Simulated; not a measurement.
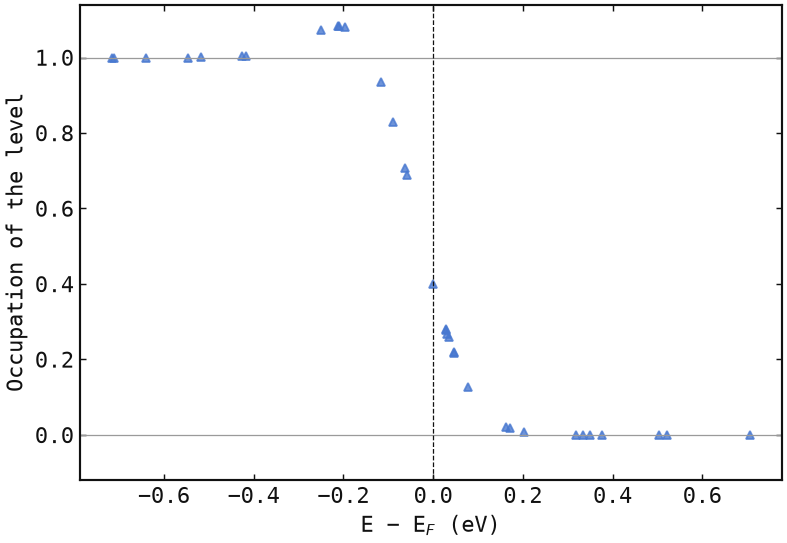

Occupations of the one-electron levels of the k mesh against their energy, from a run on SbPb3, space group P-6m2 (No. 187), 4 atoms in the cell, with the program.

**Which smearing scheme was used (Fermi-Dirac, Gaussian, Methfessel-Paxton or cold), and about what width?**

cold (Marzari-Vanderbilt) smearing with a width of 0.15 eV. The occupations overshoot 1 below the Fermi level (up to 1.08) but never turn negative, and they are not symmetric about it.

Cost: the run behind this (4 atoms in its input) took 11 s of wall time on one thread of Arm Neoverse V1. The host was shared, and the program was a development build.
